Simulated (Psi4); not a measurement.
# B3LYP/cc-pCVDZ (sweep point 2) run of H2O (water)

Aim: the vertical ionisation energy of H2O (water) at B3LYP/cc-pCVDZ (sweep point 2), from 2 runs. 

The results are computed with Psi4 1.11.

**What is known from experiment.**

The water molecule has been measured as vapour, isolated in solid neon, and enclosed singly in $\mathrm{C_{60}}$, where the cage alters its properties.

Infrared absorption of solid $\mathrm{H_2O@C_{60}}$ at 5 K puts the bending fundamental $\nu_2$ at $1569.2\ \mathrm{cm^{-1}}$ for ortho and $1571.0\ \mathrm{cm^{-1}}$ for para water, and the symmetric stretch $\nu_1$ at $3573.2$ and $3573.7\ \mathrm{cm^{-1}}$ respectively [2]. The antisymmetric stretch $\nu_3$, an average of two rovibrational lines, is $3659.6\ \mathrm{cm^{-1}}$ [2]. Combination bands lie at $5205.2$ ($\nu_2+\nu_3$), $6716.6$ ($2\nu_2+\nu_3$, 10 K) and $7065.8\ \mathrm{cm^{-1}}$ ($\nu_1+\nu_3$) [2]. The overtones $2\nu_2$, $3105.5\ \mathrm{cm^{-1}}$ at 10 K, and $2\nu_1$, $7027.0\ \mathrm{cm^{-1}}$, are estimates from para lines less their rotational energy [2]. Relative to free water, the cage lowers the bend and its overtone by 1.6% and the other frequencies by about 2.4% [2]. In solid neon at 6.5 K, a water band in the bending region appears at $1595.9\ \mathrm{cm^{-1}}$ [3]. Anharmonicity places the fundamentals of free water below its harmonic wavenumbers, by roughly $180\ \mathrm{cm^{-1}}$ for the stretches and $50\ \mathrm{cm^{-1}}$ for the bend, and the cage shift is additional.

The caged molecule also absorbs at $110\ \mathrm{cm^{-1}}$ through quantised motion of its centre of mass [2]. Fitted ground-state rotational constants, which absorb translation–rotation coupling, are $A=24.15\pm0.17$, $B=15.3\pm0.8$ and $C=8.48\pm0.07\ \mathrm{cm^{-1}}$ [2]. The dipole moment is $0.50\pm0.05$ D from infrared intensities, against $0.51\pm0.05$ D from earlier dielectric measurements [2]. Both are about a quarter of the free-molecule value, a reduction ascribed to the opposing dipole induced in the cage [2].

For $\mathrm{H_2{}^{17}O}$ vapour at 0.1–0.3 Pa, Lamb-dip spectroscopy gives $216698971.73\pm0.02$ MHz for the $1_{11}\leftarrow0_{00}$ line of the $(200)\leftarrow(000)$ overtone, with hyperfine structure removed [4]. This is a single rovibrational line, not the band origin. The $^{17}\mathrm{O}$ quadrupole coupling constants in the excited (200) state are $\chi_{aa}=-8.86\pm0.09$ and $\chi_{bb}=-1.86\pm0.14$ MHz, with $3\sigma$ uncertainties [4].

Electron impact gives an appearance energy of $12.6\pm0.5$ eV for $\mathrm{H_2O^+}$, measured on residual water from a copper carboxylate sample [5]. Emission from excited $\mathrm{H_2O^+}$ in high bending levels begins at $15.8\pm0.3$ eV, compared with an earlier $15.0\pm0.5$ eV [1]; these are not lowest ionisation energies.

Dissociation to $\mathrm{OH}(A\,^2\Sigma^+)$ has an emission threshold of $9.4\pm0.3$ eV, just above the thermochemical minimum, while an earlier measurement gave $9.0\pm0.3$ eV [1]. The two agree within their uncertainties. Balmer-$\alpha$ emission from the hydrogen fragment starts at $17.74\pm0.3$ eV, and emission from $\mathrm{OH^+}(A\,^3\Pi)$ at about $23.0\pm0.3$ eV [1]. The latter exceeds its thermochemical minimum by more than 1 eV, so it is better read as an onset of detectable emission than as a reaction energy.

Sources

[1] "Diagnostics of collisions between electrons and water molecules in near-ultraviolet and visible wavelengths" (2019, arXiv:1909.08878)
[2] "Infrared spectroscopy of endohedral water in C$_{60}$" (2021, arXiv:2102.06389)
[3] "Separate silicate and carbonaceous solids formed from mixed atomic and molecular species diffusing in neon ice" (2020, arXiv:2002.10728)
[4] "Hyperfine-Resolved Near-Infrared Spectra of H217O" (2021, doi:10.1021/acs.jpca.1c05681)
[5] "Electron interaction with copper(II) carboxylate compounds" (2018, doi:10.3762/bjnano.9.38)

The runs below aren't set against these values.

## 1. The molecule

The species is H2O (3 atoms), meant as a singlet with charge 0. SMILES: `O`. Geometry: relaxed at PBE0-D4/def2-TZVP.

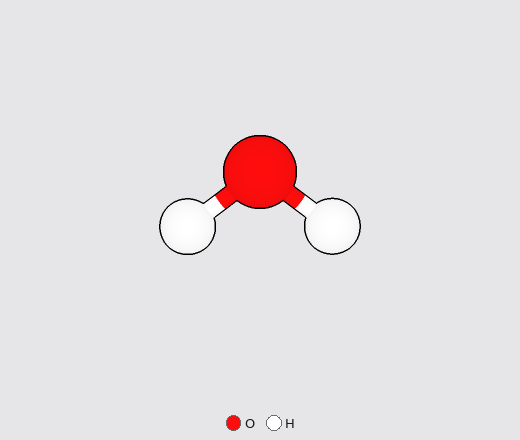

The structure, seen from a chosen angle (oxygen red, hydrogen white).

## 2. A single-point energy at B3LYP/cc-pCVDZ (sweep point 2)

h2o.inp

```
memory 1600 MB

molecule molecule1 {
  0 1
  O     -0.302700     0.200200    -0.140600
  H      0.466500     0.548400     0.315300
  H     -0.163800    -0.748600    -0.174700
  symmetry c1
}

set basis cc-pCVDZ
set puream true
set scf_type pk
set dft_radial_points 99
set dft_spherical_points 590

energy('b3lyp')
```

Started as:

```sh
psi4 -n 1 h2o.inp h2o.out
```

h2o.out:

```text
[...]
  Running in c1 symmetry.
[...]
  Nuclear repulsion =    9.171300754468179
[...]
  Multiplicity = 1
[...]
  Nalpha       = 5
  Nbeta        = 5
[...]
    Number of basis functions: 28
[...]
   @RKS iter   1:   -76.27199393859472   -1.66202e-01   2.33242e-02 DIIS/ADIIS
[...]
   @RKS iter   6:   -76.42209300097794   -7.04472e-08   9.33721e-07 DIIS
[...]
    Orbital Energies [Eh]
    ---------------------
    Doubly Occupied:
       1A    -19.115867     2A     -0.994053     3A     -0.514586
       4A     -0.363900     5A     -0.288156
[...]
  @RKS Final Energy:   -76.42209300097794
   => Energetics <=
    Nuclear Repulsion Energy =              9.1713007544681791
    One-Electron Energy =                -123.1939499779674350
    Two-Electron Energy =                  45.1790202954382991
    DFT Exchange-Correlation Energy =      -7.5784640729169688
    Empirical Dispersion Energy =           0.0000000000000000
    VV10 Nonlocal Energy =                  0.0000000000000000
    Total Energy =                        -76.4220930009779238
[...]
 Multipole Moments:
 ------------------------------------------------------------------------------------
     Multipole            Electronic (a.u.)      Nuclear  (a.u.)        Total (a.u.)
 ------------------------------------------------------------------------------------
 L = 1.  Multiply by 2.5417464519 to convert [e a0] to [Debye]
 Dipole X            :         -0.1895548            0.8318109            0.6422562
 Dipole Y            :          0.1144783           -0.5024246           -0.3879463
 Dipole Z            :         -0.0000000            0.0000000           -0.0000000
 Magnitude           :                                                    0.7503301
[...]
```

It took 3.3 s on 1 thread of Intel Xeon Platinum 8375C at 2.90GHz (Ice Lake), shared host; peak memory 0.36 GiB.

## 3. The doublet cation, same level

h2o.dat

```
memory 1600 mb

molecule {
  1 2
  O     -0.302700     0.200200    -0.140600
  H      0.466500     0.548400     0.315300
  H     -0.163800    -0.748600    -0.174700
  symmetry c1
}

set {
  basis                cc-pCVDZ
  reference            uks
  puream               true
  scf_type             pk
  dft_radial_points    99
  dft_spherical_points 590
  maxiter              150
}

energy('b3lyp')
print_variables()
```

Started as:

```sh
psi4 h2o.dat h2o.out -n 1
```

h2o.out:

```text
[...]
  Running in c1 symmetry.
[...]
  Nuclear repulsion =    9.171300754468179
[...]
  Multiplicity = 2
[...]
  Nalpha       = 5
  Nbeta        = 4
[...]
    Number of basis functions: 28
[...]
   @UKS iter   1:   -75.95951733801155    1.46274e-01   5.62016e-03 DIIS/ADIIS
[...]
   @UKS iter   7:   -75.96928879170103   -1.62022e-08   3.79875e-07 DIIS
[...]
   @S^2 Observed:                7.522257349E-01
[...]
    Orbital Energies [Eh]
    ---------------------
    Alpha Occupied:
       1A    -19.702880     2A     -1.538420     3A     -1.009495
       4A     -0.880272     5A     -0.871379
    Alpha Virtual:
       6A     -0.282384     7A     -0.201059     8A      0.185783
       9A      0.221187    10A      0.423778    11A      0.467364
      12A      0.589036    13A      0.783083    14A      0.800627
      15A      1.002936    16A      1.047208    17A      1.273194
      18A      1.677446    19A      1.678482    20A      2.370746
      21A      2.418900    22A      2.629485    23A      2.943787
      24A      3.249817    25A     32.408089    26A     37.219010
[...]
  @UKS Final Energy:   -75.96928879170103
   => Energetics <=
    Nuclear Repulsion Energy =              9.1713007544681791
    One-Electron Energy =                -118.0929632167315901
    Two-Electron Energy =                  40.2115009202893461
    DFT Exchange-Correlation Energy =      -7.2591272497269648
    Empirical Dispersion Energy =           0.0000000000000000
    VV10 Nonlocal Energy =                  0.0000000000000000
    Total Energy =                        -75.9692887917010182
[...]
 Multipole Moments:
 ------------------------------------------------------------------------------------
     Multipole            Electronic (a.u.)      Nuclear  (a.u.)        Total (a.u.)
 ------------------------------------------------------------------------------------
 L = 1.  Multiply by 2.5417464519 to convert [e a0] to [Debye]
 Dipole X            :         -0.0226688            0.8318109            0.8091421
 Dipole Y            :          0.0136998           -0.5024246           -0.4887248
 Dipole Z            :          0.0000000            0.0000000            0.0000000
 Magnitude           :                                                    0.9452846
[...]
```

Wall time 4.8 s (1 thread of Intel Xeon Platinum 8375C at 2.90GHz (Ice Lake), shared host); peak memory 0.36 GiB.

## 4. Results

Level: B3LYP/cc-pCVDZ (sweep point 2).

| quantity | value |
| --- | --- |
| singlet H2O: total energy | -76.42209 Eh |
| singlet H2O: dipole moment | 1.91 D |
| singlet H2O: HOMO energy | -7.84 eV |
| singlet H2O: LUMO energy | 1.41 eV |
| singlet H2O: HOMO–LUMO gap | 9.25 eV |
| doublet cation: total energy | -75.96929 Eh |
| doublet cation: HOMO energy (highest over α and β) | -22.88 eV |
| doublet cation: LUMO energy (lowest over α and β) | -16.74 eV |
| doublet cation: ⟨S²⟩ | 0.752 |
| vertical ionisation energy (to the doublet cation) | 12.321 eV |

What this shows: Removing an electron at fixed nuclei costs 12.32 eV (1189 kJ/mol). −ε(HOMO) before ionisation, 7.84 eV, is 4.48 eV below this ionisation energy.
